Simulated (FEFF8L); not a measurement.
# Fine structure above the Eu L₃ edge of EuTiO₃

EuTiO₃, tetragonal, space group I4/mcm (No. 140), with a = 5.481 Å and c = 7.876 Å. The EXAFS of the Eu atoms was computed with FEFF from the structure: scattering paths within 5.3 Å, amplitude factor 1. Left: the oscillations, weighted by k². Right: the size of their Fourier transform over k from 3 to 11 1/Å. Ticks at the foot mark the neighbours' distances.

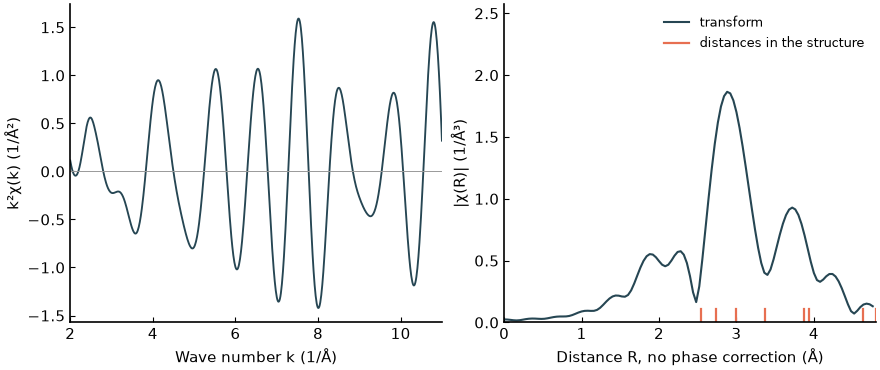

The nearest neighbours are four O at 2.54 Å, four O at 2.74 Å, four O at 3.00 Å and eight Ti at 3.37 Å. The transform's peaks needn't stand at these distances: no phase correction is made, shells interfere, scattering over several neighbours adds peaks of its own, and a heavy neighbour alone can give two peaks. The highest peak lies at 2.89 Å. Thermal motion is put in for 20 K by a Debye model, whose Debye temperature of 460 K is assumed. As all pairs share one Debye temperature, stiff bonds come out too soft and soft ones too stiff. The cell is a computed one, so distances may differ a little from measured ones.

Cost of the run (FEFF8L, EXAFS paths, EuTiO3, core hole full): 1.2 s of wall time on 1 thread of Arm Neoverse N1, shared host.
